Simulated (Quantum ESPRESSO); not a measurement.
## NiI2: orders under volume

How does volume change the magnetic state of NiI2?

Method: PBE with U = 6 eV on Ni d (ortho-atomic projectors); plane waves with GBRV 1.5 PBE potentials, no spin-orbit coupling, in Quantum ESPRESSO 7.5.

The database entry behind the starting cell differs from later determinations by our own check (c about 0.7 % short), so it need not match the best structure at ambient conditions.

### Step 1. The structure

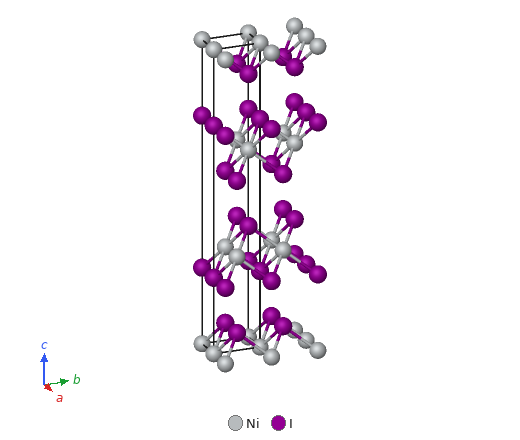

Start, viewed slightly off an axis; nickel light grey, iodine purple. 2×2×1 cells are drawn. This picture shows the conventional cell, with its axes. Bonds to atoms that aren't drawn are left out. Some periodic images of atoms are drawn too.

The cell comes from the Crystallography Open Database.

### Step 2. Volume 0.92, ferro +

All lengths scale alike; the factor is that of the volume. Atoms keep their fractional places. Seeded atoms are those given a starting moment.

Input file pw.in:

```
&CONTROL
  calculation = 'scf'
  prefix = 'pwscf'
  outdir = './tmp'
  pseudo_dir = './pseudo'
  disk_io = 'nowf'
  tprnfor = .true.
  tstress = .true.
/
&SYSTEM
  ibrav = 0
  celldm(1) = 8
  nat = 3
  ntyp = 2
  ecutwfc = 40
  ecutrho = 280
  nbnd = 25
  occupations = 'smearing'
  smearing = 'fd'
  degauss = 0.00367493
  nspin = 2
  starting_magnetization(1) = 0.1111
  starting_magnetization(2) = 0
/
&ELECTRONS
  conv_thr = 6d-09
  electron_maxstep = 150
  mixing_beta = 0.3
/
ATOMIC_SPECIES
Ni     58.6934 ni_pbe_v1.4.uspp.F.UPF
I     126.9045 i_pbe_v1.uspp.F.UPF
CELL_PARAMETERS alat
   0.4483391988695    0.2588487571489    1.5063339383012
  -0.4483391988695    0.2588487571489    1.5063339383012
   0.0000000000000   -0.5176975143001    1.5063339383012
ATOMIC_POSITIONS crystal
Ni      0.0000000000    0.0000000000    0.0000000000
I       0.2500000000    0.2500000000    0.2500000000
I       0.7500000000    0.7500000000    0.7500000000
K_POINTS automatic
6 6 6 0 0 0
HUBBARD {ortho-atomic}
U Ni-3d 6.0000
```

Started as:

```console
OMP_NUM_THREADS=1 mpirun -n 4 pw.x -nk 4 -in pw.in > pw.out
```

What it wrote:

```text
Program PWSCF v.7.5 starts

     Message from routine setup:
     using ibrav=0 with symmetry is DISCOURAGED, use correct ibrav instead

     K-points division:     npool     =       4
     Subspace diagonalization in iterative solution of the eigenvalue problem:

     bravais-lattice index     =            0
     lattice parameter (alat)  =       8.0000  a.u.
     unit-cell volume          =     537.0259 (a.u.)^3
     number of atoms/cell      =            3
     number of atomic types    =            2
     number of electrons       =        32.00
     number of Kohn-Sham states=           25
     kinetic-energy cutoff     =      40.0000  Ry
     charge density cutoff     =     280.0000  Ry
     scf convergence threshold =      6.0E-09
     mixing beta               =       0.3000
     number of iterations used =            8  plain     mixing
     Exchange-correlation= SLA  PW   PBE  PBE
                           (   1   4   3   4   0   0   0)
     Hubbard projectors: ortho-atomic
     Hubbard parameters of DFT+U (Dudarev formulation) in eV:
     U(Ni-3d) =  6.0000

     Internal variables: lda_plus_u =T, lda_plus_u_kind = 0

     Internal variables: orbital_resolved =F, hub_pot_fix =F, apply_U = F

     celldm(1)=   8.000000  celldm(2)=   0.000000  celldm(3)=   0.000000
     celldm(4)=   0.000000  celldm(5)=   0.000000  celldm(6)=   0.000000

     crystal axes: (cart. coord. in units of alat)
               a(1) = (   0.448339   0.258849   1.506334 )
               a(2) = (  -0.448339   0.258849   1.506334 )
               a(3) = (   0.000000  -0.517698   1.506334 )

     reciprocal axes: (cart. coord. in units 2 pi/alat)
               b(1) = (  1.115227  0.643877  0.221288 )
               b(2) = ( -1.115227  0.643877  0.221288 )
               b(3) = (  0.000000 -1.287753  0.221288 )

     PseudoPot. # 1 for Ni read from file:
     ni_pbe_v1.4.uspp.F.UPF
     Pseudo is Ultrasoft + core correction, Zval = 18.0

     PseudoPot. # 2 for I  read from file:
     i_pbe_v1.uspp.F.UPF
     Pseudo is Ultrasoft + core correction, Zval =  7.0

     atomic species   valence    mass     pseudopotential
     Ni               18.00    58.69340     Ni( 1.00)
     I                 7.00   126.90450     I ( 1.00)

     Starting magnetic structure
     atomic species   magnetization
     Ni              0.111
     I               0.000

     12 Sym. Ops., with inversion, found

   Cartesian axes

     site n.     atom                  positions (alat units)
         1        Ni     tau(   1) = (   0.0000000   0.0000000   0.0000000  )
         2        I      tau(   2) = (   0.0000000  -0.0000000   1.1297505  )
         3        I      tau(   3) = (   0.0000000  -0.0000000   3.3892514  )

     number of k points=    32  Fermi-Dirac smearing, width (Ry)=  0.0037
                       cart. coord. in units 2pi/alat
        k(    1) = (   0.0000000   0.0000000   0.0000000), wk =   0.0046296
        k(    2) = (   0.0000000  -0.2146255   0.0368813), wk =   0.0277778
        k(    3) = (   0.0000000  -0.4292511   0.0737626), wk =   0.0277778
        k(    4) = (   0.0000000   0.6438766  -0.1106439), wk =   0.0138889
        k(    5) = (  -0.1858712  -0.1073128   0.0737626), wk =   0.0277778
        [... 27 further k-points ...]

     Dense  grid:    42461 G-vectors     FFT dimensions: (  72,  72,  72)

     Smooth grid:    18421 G-vectors     FFT dimensions: (  54,  54,  54)

     Check: negative core charge=   -0.000003
     Generating pointlists ...
     new r_m :   0.2641 (alat units)  2.1126 (a.u.) for type    1
     new r_m :   0.2641 (alat units)  2.1126 (a.u.) for type    2

     Initial potential from superposition of free atoms

     starting charge      29.9998, renormalised to      32.0000

     STARTING HUBBARD OCCUPATIONS:

     =================== HUBBARD OCCUPATIONS ===================
     ------------------------ ATOM    1 ------------------------
     Tr[ns(  1)] (up, down, total) =   5.00000  3.00000  8.00000
     Atomic magnetic moment for atom   1 =   2.00000
     [... lines left out ...]
     Number of occupied Hubbard levels =    8.0000

     Atomic wfc used for Hubbard projectors are orthogonalized

     Starting wfcs are   21 randomized atomic wfcs +    4 random wfcs

     Self-consistent Calculation

     iteration #  1     ecut=    40.00 Ry     beta= 0.30
     Davidson diagonalization with overlap
     ethr =  1.00E-02,  avg # of iterations =  6.4

     =================== HUBBARD OCCUPATIONS ===================
     ------------------------ ATOM    1 ------------------------
     Tr[ns(  1)] (up, down, total) =   3.45907  0.54779  4.00685
     Atomic magnetic moment for atom   1 =   2.91128
     [... lines left out ...]
     Number of occupied Hubbard levels =    4.0069

     total energy              =    -465.96713900 Ry
     estimated scf accuracy    <      24.53996978 Ry

     total magnetization       =     3.16 Bohr mag/cell
     absolute magnetization    =     3.28 Bohr mag/cell

     iteration #  2     ecut=    40.00 Ry     beta= 0.30
     Davidson diagonalization with overlap
     ethr =  1.00E-02,  avg # of iterations =  3.0

     total energy              =    -473.27400474 Ry
     estimated scf accuracy    <      17.86377855 Ry

     total magnetization       =     0.12 Bohr mag/cell
     absolute magnetization    =     0.20 Bohr mag/cell

     [... further iterations left out ...]

     iteration # 16     ecut=    40.00 Ry     beta= 0.30
     Davidson diagonalization with overlap
     ethr =  1.62E-09,  avg # of iterations =  2.2

     total energy              =    -474.46524803 Ry
     estimated scf accuracy    <       0.00000004 Ry

     total magnetization       =     2.00 Bohr mag/cell
     absolute magnetization    =     2.06 Bohr mag/cell

     iteration # 17     ecut=    40.00 Ry     beta= 0.30
     Davidson diagonalization with overlap
     ethr =  1.15E-10,  avg # of iterations =  2.2

     Magnetic moment per site  (integrated on atomic sphere of radius R)
     atom   1 (R=0.264)  charge= 16.8134  magn=  1.5017
     atom   2 (R=0.264)  charge=  4.0909  magn=  0.1549
     atom   3 (R=0.264)  charge=  4.0909  magn=  0.1549

     End of self-consistent calculation

     =================== HUBBARD OCCUPATIONS ===================
     ------------------------ ATOM    1 ------------------------
     Tr[ns(  1)] (up, down, total) =   4.96747  3.47719  8.44465
     Atomic magnetic moment for atom   1 =   1.49028
     [... lines left out ...]
     Number of occupied Hubbard levels =    8.4447

     [... lines left out ...]
     the Fermi energy is     7.8641 ev

!    total energy              =    -474.46524856 Ry
     estimated scf accuracy    <          4.3E-09 Ry
     smearing contrib. (-TS)   =      -0.00000037 Ry
     internal energy E=F+TS    =    -474.46524819 Ry

     The total energy is F=E-TS. E is the sum of the following terms:
     one-electron contribution =    -370.67310855 Ry
     hartree contribution      =     197.88417074 Ry
     xc contribution           =    -132.51203281 Ry
     ewald contribution        =    -169.26482897 Ry
     Hubbard energy            =       0.10055141 Ry

     total magnetization       =     2.00 Bohr mag/cell
     absolute magnetization    =     2.06 Bohr mag/cell

     convergence has been achieved in  17 iterations

     Forces acting on atoms (cartesian axes, Ry/au):

     atom    1 type  1   force =     0.00000000    0.00000000   -0.00000000
     atom    2 type  2   force =     0.00000000    0.00000000    0.00274656
     atom    3 type  2   force =    -0.00000000   -0.00000000   -0.00274656

     Total force =     0.003884     Total SCF correction =     0.000032

     Computing stress (Cartesian axis) and pressure

          total   stress  (Ry/bohr**3)                   (kbar)     P=       53.30
   0.00042036   0.00000000   0.00000000           61.84        0.00        0.00
   0.00000000   0.00042036   0.00000000            0.00       61.84        0.00
   0.00000000   0.00000000   0.00024627            0.00        0.00       36.23

=------------------------------------------------------------------------------=
   JOB DONE.
=------------------------------------------------------------------------------=
```

It took 93 s on 4 MPI ranks of Arm Neoverse V1, shared host; peak memory 0.7 GiB.

Spin moment in the atom's sphere by atom:

```csv
atom,spin moment in the atom's sphere (μB)
Ni1,1.50
I2,0.15
I3,0.15
```

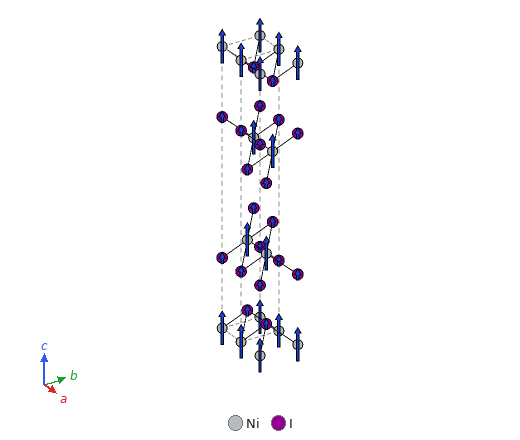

Spin moment in the atom's sphere as arrows, the longest 1.50 μB. Up and down stand for the sign. Arrows give size and sign along the axis of quantisation, drawn up and down the page. Each arrow also spans its atom, so small moments look longer than they are. Bonds to atoms that aren't drawn are left out. 2×1×1 conventional cells are drawn. Some periodic images of atoms are drawn too.

Read from the output:

| Item | Value |
| --- | --- |
| smearing term TS | 5.01e-6 eV |
| pressure | 5.330 GPa |
| magnetization | 2 μB |
| absolute magnetization | 2.06 μB |
| final state | ferromagnetic |

### Step 3. Volume 0.92, antiferro q=(0,0,1/2) +-

The wavevector q is in fractions of the reciprocal vectors of the crystal's primitive cell, as the cells of these inputs are built from it; moments change sign between cells as cos(2π q·R).

Input file pw.in:

```
&CONTROL
  calculation = 'scf'
  prefix = 'pwscf'
  outdir = './tmp'
  pseudo_dir = './pseudo'
  disk_io = 'nowf'
  tprnfor = .true.
  tstress = .true.
/
&SYSTEM
  ibrav = 0
  celldm(1) = 8
  nat = 6
  ntyp = 3
  ecutwfc = 40
  ecutrho = 280
  nbnd = 43
  occupations = 'smearing'
  smearing = 'fd'
  degauss = 0.00367493
  nspin = 2
  starting_magnetization(1) = 0.1111
  starting_magnetization(2) = -0.1111
  starting_magnetization(3) = 0
/
&ELECTRONS
  conv_thr = 1.2d-08
  electron_maxstep = 150
  mixing_beta = 0.3
/
ATOMIC_SPECIES
Ni1    58.6934 ni_pbe_v1.4.uspp.F.UPF
Ni2    58.6934 ni_pbe_v1.4.uspp.F.UPF
I     126.9045 i_pbe_v1.uspp.F.UPF
CELL_PARAMETERS alat
   0.4483391988695    0.2588487571489    1.5063339383012
  -0.4483391988695    0.2588487571489    1.5063339383012
   0.0000000000000   -1.0353950285979    3.0126678766047
ATOMIC_POSITIONS crystal
Ni1     0.0000000000    0.0000000000    0.0000000000
Ni2     0.0000000000    0.0000000000    0.5000000000
I       0.2500000000    0.2500000000    0.1250000000
I       0.2500000000    0.2500000000    0.6250000000
I       0.7500000000    0.7500000000    0.3750000000
I       0.7500000000    0.7500000000    0.8750000000
K_POINTS automatic
6 6 3 0 0 0
HUBBARD {ortho-atomic}
U Ni1-3d 6.0000
U Ni2-3d 6.0000
```

What it wrote:

```text
     [... lines left out ...]
Program PWSCF v.7.5 starts
     [... lines left out ...]
     number of atoms/cell      =            6
     [... lines left out ...]
     number of electrons       =        64.00
     number of Kohn-Sham states=           43
     kinetic-energy cutoff     =      40.0000  Ry
     charge density cutoff     =     280.0000  Ry
     scf convergence threshold =      1.2E-08
     [... lines left out ...]
      4 Sym. Ops., with inversion, found
     [... lines left out ...]
     number of k points=    34  Fermi-Dirac smearing, width (Ry)=  0.0037
     [... lines left out ...]
     iteration # 22     ecut=    40.00 Ry     beta= 0.30
     [... lines left out ...]
     Magnetic moment per site  (integrated on atomic sphere of radius R)
     atom   1 (R=0.264)  charge= 16.8167  magn=  1.4926
     atom   2 (R=0.264)  charge= 16.8165  magn= -1.4926
     atom   3 (R=0.264)  charge=  4.0892  magn=  0.0487
     atom   4 (R=0.264)  charge=  4.0890  magn= -0.0487
     atom   5 (R=0.264)  charge=  4.0890  magn= -0.0487
     atom   6 (R=0.264)  charge=  4.0892  magn=  0.0487
     [... lines left out ...]
     Tr[ns(  1)] (up, down, total) =   4.96558  3.48475  8.45033
     [... lines left out ...]
     Tr[ns(  2)] (up, down, total) =   3.48474  4.96558  8.45032
     [... lines left out ...]
     the Fermi energy is     7.8889 ev
!    total energy              =    -948.93129193 Ry
     estimated scf accuracy    <          3.9E-09 Ry
     smearing contrib. (-TS)   =      -0.00000011 Ry
     [... lines left out ...]
     total magnetization       =    -0.00 Bohr mag/cell
     absolute magnetization    =     3.65 Bohr mag/cell
     convergence has been achieved in  22 iterations
     [... lines left out ...]
     Total force =     0.003198     Total SCF correction =     0.000016
     [... lines left out ...]
          total   stress  (Ry/bohr**3)                   (kbar)     P=       51.04
     [... lines left out ...]
```

Elapsed: 7.9 min, on 4 MPI ranks; peak memory 1.2 GiB.

Spin moment in the atom's sphere by atom:

```csv
atom,spin moment in the atom's sphere (μB)
Ni1,1.49
Ni2,-1.49
I3,0.05
I4,-0.05
I5,-0.05
I6,0.05
```

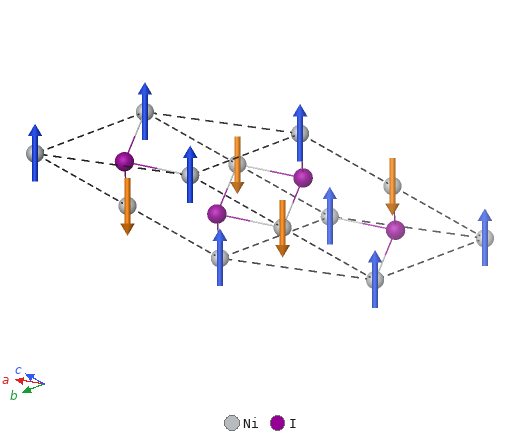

Spin moment in the atom's sphere as arrows, the longest 1.49 μB. Up and down stand for the sign. Arrows give size and sign along the axis of quantisation, drawn up and down the page. The two directions have two colours. Bonds to atoms that aren't drawn are left out. Some periodic images of atoms are drawn too.

Read from the output:

```yaml
smearing_term_ts: 1.54e-6 eV
pressure: 5.104 GPa
magnetization: 0 μB
absolute_magnetization: 3.653 μB
final_state: antiferromagnetic
```

[end of part 1 of 2]

[Logs and program files are shortened in this print: banners, set-up blocks, solver, clock and traceback lines can be left out without a mark of their own.]

[Logs are printed without paths, hosts, clocks, repeated set-up lines and the standing remarks that a program may print on its own settings, such as how far it seeks lower states.]

[Hosts, paths, dates, database ids (printed as entryN), source tags and the programs' standing remarks are cut or masked in the printed files.]

[Where a cell is said to come from a database of computed structures, the database is the Materials Project.]
